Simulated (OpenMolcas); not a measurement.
**Cr³⁺: multiconfigurational calculation**

System: Cr³⁺, among 4 point charges of −2 e at 1.63 Å, square (D4h), whose field is part of the energies.
Method: state-averaged CASSCF, active space 3 electrons in the shell 3d, basis ANO-RCC-VDZP, DKH2 scalar Hamiltonian, spin-orbit coupling by RASSI with atomic mean-field integrals (OpenMolcas).

## The input
```
&GATEWAY
Coord
1

Cr 0.0 0.0 0.0
Basis=ANO-RCC-VDZP
Group=XYZ
NoMove
AngMom=0.0 0.0 0.0
AMFI
XField
2 Angstrom 0
1.630000 0.000000 0.000000 -2.000000
0.000000 1.630000 0.000000 -2.000000
&SEWARD
&RASSCF
FileOrb=start.orb
Symmetry=1
Spin=4
nActEl=3 0 0
Inactive=3 6
Ras2=5 0
CIRoot=10 10 1
SDav=10
CIMx=300
Iter=120 100
PrWF=0.3
OrbListing=Nothing
MaxOrb=0
>>> COPY $Project.JobIph JOB001
&RASSCF
FileOrb=start.orb
Symmetry=1
Spin=2
nActEl=3 0 0
Inactive=3 6
Ras2=5 0
CIRoot=40 40 1
SDav=40
CIMx=300
Iter=120 100
PrWF=0.3
OrbListing=Nothing
MaxOrb=0
>>> COPY $Project.JobIph JOB002
&RASSI
NrOfJobIphs=2 10 40
1 2 3 4 5 6 7 8 9 10
1 2 3 4 5 6 7 8 9 10 11 12 13 14 15 16 17 18 19 20 21 22 23 24 25 26 27
28 29 30 31 32 33 34 35 36 37 38 39 40
IphNames
JOB001
JOB002
EJob
SpinOrbit
DIPRint=1.0
SOCoupling=1000.0
Subsets=2
Property=9
'ANGMOM' 1 'ANGMOM' 2 'ANGMOM' 3 'MLTPL  1' 1 'MLTPL  1' 2 'MLTPL  1' 3
'AMFI' 1 'AMFI' 2 'AMFI' 3
SOProperty=3
'ANGMOM' 1 'ANGMOM' 2 'ANGMOM' 3
```

The file start.orb holds starting orbitals from an earlier step. A driver script formed the levels outside the program, from RASSI's spin-orbit matrix and the active-space energies, averaged over the components of each term or state.

Hardware: 1 thread of Arm Neoverse V1, 24 GiB of memory available, shared host.

Command:
```bash
OMP_NUM_THREADS=1 MOLCAS_MEM=1689 MOLCAS_PROJECT=a pymolcas a.inp > a.log  # once for each step of the input, in one work folder
```

## Log (extracts)
```
--- SEWARD ---
Basis set label: CR.ANO-RCC...5S4P2D1F.

      Electronic valence basis set:
      ------------------
      Associated Effective Charge  24.000000 au
      Associated Actual Charge     24.000000 au
      Nuclear Model: Point charge

      Shell  nPrim  nBasis  Cartesian Spherical Contaminant
         s      21       5        X
         p      15       4        X
         d      10       2                 X
         f       6       1                 X
                  Relativistic Douglas-Kroll-Hess integrals:
                    - DKH order of Hamiltonian: 2
                    - DKH order of Properties : 0
                  Atomic mean-field integrals
--- RASSCF ---
Wave function specifications:
      -----------------------------

      Number of closed shell electrons          18
      Number of electrons in active shells       3
      Max number of holes in RAS1 space          0
      Max nr of electrons in RAS3 space          0
      Number of inactive orbitals                9
      Number of active orbitals                  5
      Number of secondary orbitals              20
      Spin quantum number                      1.5
      State symmetry                             1
Orbital specifications:
      -----------------------

      Symmetry species                           1   2
                                                ag  au
      Frozen orbitals                            0   0
      Inactive orbitals                          3   6
      Active orbitals                            5   0
      RAS1 orbitals                              0   0
      RAS2 orbitals                              5   0
      RAS3 orbitals                              0   0
      Secondary orbitals                         7  13
      Deleted orbitals                           0   0
      Number of basis functions                 15  19
      Number of CSFs                            10
      Number of root(s) required                10
      Iter CI   SX   CI       RASSCF       Energy    max ROT     max BLB   max BLB  Level Ln srch  Step   QN
          iter iter root      energy       change     param      element    value   shift minimum  type update
 Nr of preliminary CI iterations:   1
      Total energies have been shifted. Add                -1000.00 au
        1   1    8    0   -55.32072804    0.00E+00  -2.35E-01*   4  10 2 -4.20E-01*  0.33   0.00    SX    NO
        2   1    8    0   -55.55701122   -2.36E-01* -1.29E-01*   6  12 2  1.79E-01*  0.52   0.00    SX    NO
        3   1    7    0   -55.57580997   -1.88E-02*  3.58E-02    4  10 2 -2.65E-02*  0.42   0.00    SX    NO
        4   1    7    0   -55.57806485   -2.25E-03* -2.35E-02    6  12 2  1.09E-02*  0.43   0.00    SX    NO
        5   1    7    0   -55.57847014   -4.05E-04*  1.83E-02    4  10 2 -4.40E-03*  0.42   1.42    QN   YES
        6   1    6    0   -55.57859642   -1.26E-04* -2.30E-03    6  12 2 -1.99E-03*  0.42   1.12    QN   YES
        7   1    6    0   -55.57859983   -3.41E-06* -2.40E-04    6  12 2 -4.70E-04*  0.42   1.17    QN   YES
        8   1    5    0   -55.57860000   -1.71E-07* -3.53E-05    6   9 2  5.79E-05   0.42   1.11    QN   YES
        9   1    4    0   -55.57860000   -3.82E-09  -5.47E-06    6   9 2  7.73E-06   0.42   1.08    QN   YES
      Convergence after  9 iterations
       10   1    4    0   -55.57860000   -5.80E-11  -5.47E-06    6   9 2  1.26E-06   0.42   1.08    QN   YES
      Natural orbitals and occupation numbers for root  1
      sym 1:   0.042630   0.957370   1.000000   0.957370   0.042630
      Natural orbitals and occupation numbers for root  2
      sym 1:   0.930854   0.069146   1.000000   0.930854   0.069146
      Natural orbitals and occupation numbers for root  3
      sym 1:   0.069146   0.930854   1.000000   0.930854   0.069146
::    RASSCF root number  1 Total energy:  -1055.67332046
::    RASSCF root number  2 Total energy:  -1055.64967908
::    RASSCF root number  3 Total energy:  -1055.64967908
::    RASSCF root number  4 Total energy:  -1055.62163266
::    RASSCF root number  5 Total energy:  -1055.60132005
::    RASSCF root number  6 Total energy:  -1055.60132005
::    RASSCF root number  7 Total energy:  -1055.57416559
::    RASSCF root number  8 Total energy:  -1055.51787128
::    RASSCF root number  9 Total energy:  -1055.44850588
::    RASSCF root number 10 Total energy:  -1055.44850588
--- RASSCF ---
Wave function specifications:
      -----------------------------

      Number of closed shell electrons          18
      Number of electrons in active shells       3
      Max number of holes in RAS1 space          0
      Max nr of electrons in RAS3 space          0
      Number of inactive orbitals                9
      Number of active orbitals                  5
      Number of secondary orbitals              20
      Spin quantum number                      0.5
      State symmetry                             1
Orbital specifications:
      -----------------------

      Symmetry species                           1   2
                                                ag  au
      Frozen orbitals                            0   0
      Inactive orbitals                          3   6
      Active orbitals                            5   0
      RAS1 orbitals                              0   0
      RAS2 orbitals                              5   0
      RAS3 orbitals                              0   0
      Secondary orbitals                         7  13
      Deleted orbitals                           0   0
      Number of basis functions                 15  19
      Number of CSFs                            40
      Number of root(s) required                40
      Iter CI   SX   CI       RASSCF       Energy    max ROT     max BLB   max BLB  Level Ln srch  Step   QN
          iter iter root      energy       change     param      element    value   shift minimum  type update
 Nr of preliminary CI iterations:   1
      Total energies have been shifted. Add                -1000.00 au
        1   1    8    0   -55.46779319    0.00E+00   1.88E-02    8  15 1 -1.37E-02*  0.36   0.00    SX    NO
        2   1    8    0   -55.46888821   -1.10E-03* -3.44E-03    4  12 2 -1.55E-02*  0.34   0.00    SX    NO
        3   1    7    0   -55.46899116   -1.03E-04*  2.50E-03    6  10 2  2.10E-03*  0.35   0.00    SX    NO
        4   1    7    0   -55.46900334   -1.22E-05* -5.47E-04    4  12 2 -1.92E-03*  0.34   0.00    SX    NO
        5   1    6    0   -55.46900498   -1.64E-06* -2.89E-04    5  11 2  4.61E-04*  0.34   0.75    QN   YES
        6   1    5    0   -55.46900526   -2.78E-07* -6.27E-05    4   9 2  4.20E-05   0.34   1.07    QN   YES
        7   1    5    0   -55.46900526   -5.97E-09  -2.04E-05    4  12 2 -1.49E-05   0.34   1.25    QN   YES
      Convergence after  7 iterations
        8   1    5    0   -55.46900526   -3.88E-10  -2.04E-05    5  12 1  7.68E-07   0.34   1.25    QN   YES
      Natural orbitals and occupation numbers for root  1
      sym 1:   0.133238   0.125212   1.805190   0.909036   0.027324
      Natural orbitals and occupation numbers for root  2
      sym 1:   0.909036   0.133238   1.805190   0.125212   0.027324
      Natural orbitals and occupation numbers for root  3
      sym 1:   0.979469   0.983914   0.979469   0.032381   0.024768
::    RASSCF root number  1 Total energy:  -1055.61408440
::    RASSCF root number  2 Total energy:  -1055.61408440
::    RASSCF root number  3 Total energy:  -1055.61129231
::    RASSCF root number  4 Total energy:  -1055.59824772
::    RASSCF root number  5 Total energy:  -1055.59068806
::    RASSCF root number  6 Total energy:  -1055.59022821
::    RASSCF root number  7 Total energy:  -1055.57628738
::    RASSCF root number  8 Total energy:  -1055.57423899
::    RASSCF root number  9 Total energy:  -1055.57423899
::    RASSCF root number 10 Total energy:  -1055.56418224
::    RASSCF root number 11 Total energy:  -1055.56418224
::    RASSCF root number 12 Total energy:  -1055.55785396
::    RASSCF root number 13 Total energy:  -1055.55296317
::    RASSCF root number 14 Total energy:  -1055.55296317
::    RASSCF root number 15 Total energy:  -1055.52672106
::    RASSCF root number 16 Total energy:  -1055.52491325
::    RASSCF root number 17 Total energy:  -1055.52376170
::    RASSCF root number 18 Total energy:  -1055.51001338
::    RASSCF root number 19 Total energy:  -1055.51001338
::    RASSCF root number 20 Total energy:  -1055.49135330
::    RASSCF root number 21 Total energy:  -1055.49135330
::    RASSCF root number 22 Total energy:  -1055.48496949
::    RASSCF root number 23 Total energy:  -1055.47463393
::    RASSCF root number 24 Total energy:  -1055.47369481
::    RASSCF root number 25 Total energy:  -1055.44454618
::    RASSCF root number 26 Total energy:  -1055.44125427
::    RASSCF root number 27 Total energy:  -1055.43495459
::    RASSCF root number 28 Total energy:  -1055.41581497
::    RASSCF root number 29 Total energy:  -1055.41581497
::    RASSCF root number 30 Total energy:  -1055.40491646
--- RASSI ---
SPIN-FREE ENERGIES:
  (Shifted by EMIN (a.u.) =      -1055.6733204613)

 SF State       Relative EMIN(au)   Rel lowest level(eV)    D:o, cm**(-1)      L_eff

     1             0.0000000000        0.0000000000              0.0000         2.0
     2             0.0236413825        0.6433147915           5188.6837         2.9
     3             0.0236413825        0.6433147915           5188.6837         2.9
     4             0.0516877977        1.4064966272          11344.1603         2.9
    11             0.0592360594        1.6118952912          13000.8123         3.7
    12             0.0592360601        1.6118953106          13000.8124         3.7
    13             0.0620281467        1.6878718567          13613.6046         4.3
     5             0.0720004093        1.9592309470          15802.2633         2.7
     6             0.0720004093        1.9592309470          15802.2633         2.7
    14             0.0750727448        2.0428334552          16476.5630         3.1
    15             0.0826324056        2.2485423040          18135.7167         3.3
    16             0.0830922546        2.2610554352          18236.6420         4.2
    17             0.0970330814        2.6404046578          21296.2998         3.7
    18             0.0990814742        2.6961442635          21745.8700         3.6
    19             0.0990814742        2.6961442635          21745.8700         3.6
     7             0.0991548740        2.6981415733          21761.9794         2.9
    20             0.1091382223        2.9698023222          23953.0711         3.6
    21             0.1091382223        2.9698023222          23953.0711         3.6
    22             0.1154665051        3.1420036694          25341.9686         4.0
    23             0.1203572905        3.2750887188          26415.3720         3.2
    24             0.1203572905        3.2750887188          26415.3720         3.2
    25             0.1465993969        3.9891728121          32174.8486         3.8
    26             0.1484072107        4.0383659313          32571.6179         3.4
    27             0.1495587643        4.0697013015          32824.3547         3.8
     8             0.1554491832        4.2299877661          34117.1522         2.3
    28             0.1633070811        4.4438120614          35841.7614         4.0
    29             0.1633070811        4.4438120614          35841.7614         4.0
    30             0.1819671637        4.9515787745          39937.1762         3.4
    31             0.1819671643        4.9515787928          39937.1763         3.4
    32             0.1883509720        5.1252910481          41338.2601         3.2
    33             0.1986865303        5.4065359171          43606.6530         3.9
    34             0.1996256504        5.4320906763          43812.7660         2.5
    10             0.2248145849        6.1175165037          49341.0981         1.5
     9             0.2248145849        6.1175165037          49341.0981         1.5
    35             0.2287742769        6.2252652127          50210.1501         4.7
    36             0.2320661869        6.3148426459          50932.6408         3.2
    37             0.2383658703        6.4862657638          52315.2615         3.4
    38             0.2575054890        7.0070813205          56515.9223         4.2
    39             0.2575054890        7.0070813205          56515.9223         4.2
    40             0.2684040012        7.3036449460          58907.8692         3.0
Eigenvalues of complex Hamiltonian:
   -----------------------------------
  (Shifted by EMIN (a.u.) =      -1055.6733204613)

 SO State       Relative EMIN(au)   Rel lowest level(eV)    D:o, cm**(-1)     J-value

     1            -0.0000709522        0.0000000000              0.0000         2.5
     2            -0.0000709522        0.0000000000              0.0000         2.5
     3            -0.0000704271        0.0000142891              0.1152         2.2
     4            -0.0000704271        0.0000142891              0.1152         2.2
     5             0.0221710599        0.6052359817           4881.5574         1.8
     6             0.0221710599        0.6052359817           4881.5574         1.8
     7             0.0231312243        0.6313633877           5092.2891         2.3
     8             0.0231312243        0.6313633877           5092.2891         2.3
     9             0.0240501034        0.6563673613           5293.9598         2.3
    10             0.0240501034        0.6563673613           5293.9598         2.3
    11             0.0249359574        0.6804726774           5488.3823         2.0
    12             0.0249359574        0.6804726774           5488.3823         2.0
    13             0.0516061719        1.4062061850          11341.8178         2.5
    14             0.0516061719        1.4062061850          11341.8178         2.5
    15             0.0516790498        1.4081892922          11357.8126         2.9
    16             0.0516790498        1.4081892922          11357.8126         2.9
    17             0.0584917889        1.5935733671          12853.0360         3.5
    18             0.0584917889        1.5935733671          12853.0360         3.5
    19             0.0596639714        1.6254700792          13110.3003         3.6
    20             0.0596639714        1.6254700792          13110.3003         3.6
    21             0.0621511276        1.6931490471          13656.1680         4.5
    22             0.0621511276        1.6931490471          13656.1680         4.5
    23             0.0718644558        1.9574621713          15787.9971         2.6
    24             0.0718644558        1.9574621713          15787.9971         2.6
    25             0.0718909446        1.9581829688          15793.8108         2.7
    26             0.0718909446        1.9581829688          15793.8108         2.7
    27             0.0719472583        1.9597153421          15806.1702         2.6
    28             0.0719472583        1.9597153421          15806.1702         2.6
    29             0.0720140527        1.9615329123          15820.8299         2.6
    30             0.0720140527        1.9615329123          15820.8299         2.6
    31             0.0751643030        2.0472555901          16512.2299         2.6
    32             0.0751643030        2.0472555901          16512.2299         2.6
    33             0.0826921823        2.2520996213          18164.4084         2.8
    34             0.0826921823        2.2520996213          18164.4084         2.8
    35             0.0830425623        2.2616339466          18241.3080         3.7
    36             0.0830425623        2.2616339466          18241.3080         3.7
    37             0.0966022890        2.6306129074          21217.3240         3.4
    38             0.0966022890        2.6306129074          21217.3240         3.4
    39             0.0984402232        2.6806256438          21620.7039         3.3
    40             0.0984402232        2.6806256438          21620.7039         3.3
    41             0.0988600323        2.6920492321          21712.8414         2.9
Weights of the five most important spin-orbit-free states for each spin-orbit state.

 SO State  Total energy (au)           Spin-free states, spin, and weights
 -------------------------------------------------------------------------------------------------------
    1        -0.000071       1 1.5  0.9985    3 1.5  0.0004    2 1.5  0.0004    5 1.5  0.0002    6 1.5  0.0002
    2        -0.000071       1 1.5  0.9985    3 1.5  0.0004    2 1.5  0.0004    6 1.5  0.0002    5 1.5  0.0002
    3        -0.000070       1 1.5  0.9988   12 0.5  0.0002   11 0.5  0.0002    2 1.5  0.0002    3 1.5  0.0002
    4        -0.000070       1 1.5  0.9988   11 0.5  0.0002   12 0.5  0.0002    2 1.5  0.0002    3 1.5  0.0002
    5         0.022171       2 1.5  0.4987    3 1.5  0.4987    4 1.5  0.0008   14 0.5  0.0008    6 1.5  0.0003
    6         0.022171       2 1.5  0.4987    3 1.5  0.4987    4 1.5  0.0008   14 0.5  0.0008    6 1.5  0.0003
    7         0.023131       2 1.5  0.4990    3 1.5  0.4990    4 1.5  0.0010    1 1.5  0.0004   14 0.5  0.0002
    8         0.023131       3 1.5  0.4990    2 1.5  0.4990    4 1.5  0.0010    1 1.5  0.0004   14 0.5  0.0002
    9         0.024050       3 1.5  0.4992    2 1.5  0.4992    4 1.5  0.0008    1 1.5  0.0005    5 1.5  0.0000
   10         0.024050       2 1.5  0.4992    3 1.5  0.4992    4 1.5  0.0008    1 1.5  0.0005    6 1.5  0.0000
   11         0.024936       3 1.5  0.4993    2 1.5  0.4993    1 1.5  0.0004    5 1.5  0.0004    6 1.5  0.0004
   12         0.024936       3 1.5  0.4993    2 1.5  0.4993    1 1.5  0.0004    5 1.5  0.0004    6 1.5  0.0004
```

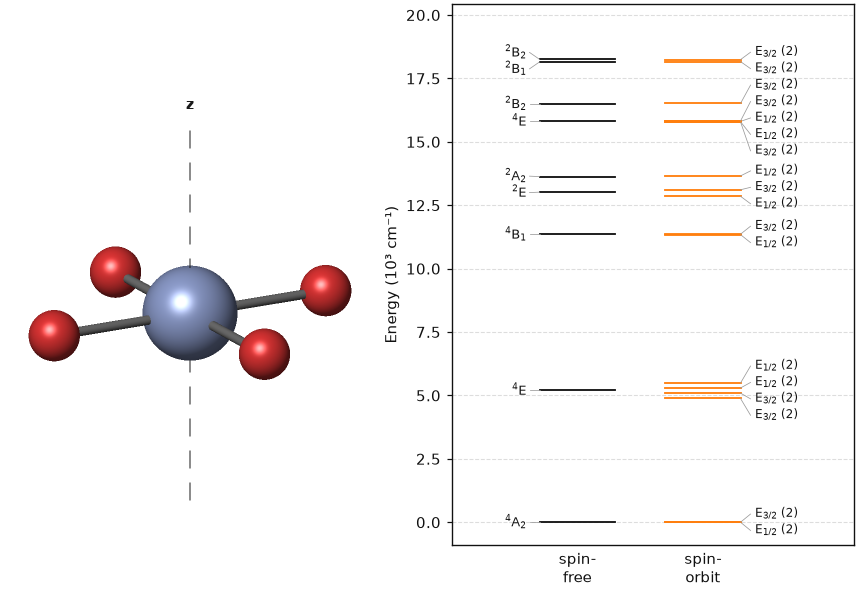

*Cr³⁺ (3d³) among 4 point charges of −2 e at 1.63 Å, arranged as: square (D4h), with its levels. Labels give the representation in O, Td, D4 or D3 as the site allows (double group for half-integer spin) where it could be assigned and, in brackets, the degeneracy; spin-free states, where drawn, share the zero of the spin-orbit levels.*

The ground level is E₁/₂, a Kramers doublet, 100 % from states of spin multiplicity 4. Its principal g values are 2.00, 3.89 and 3.89, easy-plane. The next level lies at 0.12 cm⁻¹ (E₃/₂). The lowest spin-free state is ⁴A₂; of the same spin there follow at 5,190 cm⁻¹ (⁴E), 11,300 cm⁻¹ (⁴B₁) and 15,800 cm⁻¹ (⁴E) above it.

## Summary

| quantity | value |
| --- | --- |
| outcome | converged |
| energy of the lowest spin-free term | −1055.67332 hartree |
| energy of the lowest spin-orbit level | −1055.67339 hartree |
| largest spread among components of a term | 0.0 cm⁻¹ |
| wall time | 11 s |

## Remarks

Without dynamic correlation the splittings between terms come out too large, often by 20 to 50 %. To bear in mind: point charges lack covalency, field too small at true ligand charges.
